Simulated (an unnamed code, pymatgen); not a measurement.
# Lattice constants of Pd₅B₂: measured and computed

Pd₅B₂ in the monoclinic space group C2/c; a = 12.776 Å, b = 4.950 Å, c = 5.470 Å and β = 97.0°, as measured (Powder Diffraction 16, 98 (2001)). The cell and the atoms were relaxed at zero pressure with four functionals in the unnamed code.

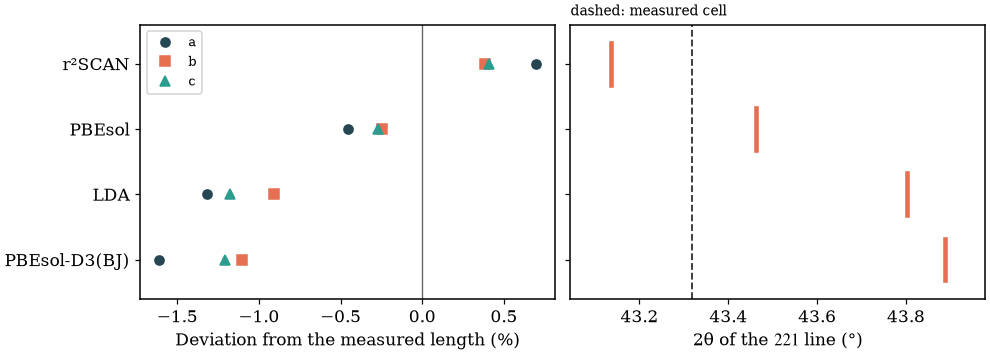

PBEsol comes closest to the measured volume (−1.0 %); PBEsol-D3(BJ) gives the smallest cell (−3.9 %) and r²SCAN the largest (+1.5 %). The dispersion correction in PBEsol-D3(BJ) makes the cell's volume 2.9 % smaller than with PBEsol alone. In a powder pattern that matters: with Cu Kα radiation (1.5418 Å) the (221) line stands at 43.32° for the measured cell and between 43.14° and 43.89° for the computed ones. The computed cells leave out thermal expansion and zero-point motion, which usually make a real cell slightly larger; the temperature of the measurement isn't recorded.

| functional | a (Å) | b (Å) | c (Å) | volume (%) |
| --- | --- | --- | --- | --- |
| measured | 12.776 | 4.950 | 5.470 |  |
| PBEsol-D3(BJ) | 12.570 | 4.895 | 5.404 | −3.9 |
| LDA | 12.607 | 4.905 | 5.406 | −3.4 |
| PBEsol | 12.718 | 4.938 | 5.455 | −1.0 |
| r²SCAN | 12.865 | 4.969 | 5.493 | +1.5 |

What the underlying runs cost (B2Pd5), all on 4 threads of Arm Neoverse V1, shared host:

| program | run | level | atoms | k-mesh | cutoff | wall time |
| --- | --- | --- | --- | --- | --- | --- |
| pymatgen | X-ray powder pattern | – | – | – | – | 2.1 s |
| unnamed code | cell relaxation | PBEsol | 14 | 7×7×6 | 420 eV | 3 min |
| unnamed code | cell relaxation | PBEsol-D3(BJ) | 14 | 7×7×6 | 420 eV | 3.8 min |
| unnamed code | cell relaxation | r2SCAN | 14 | 7×7×6 | 500 eV | 7.9 min |
| unnamed code | cell relaxation | LDA | 14 | 7×7×6 | 420 eV | 3.7 min |
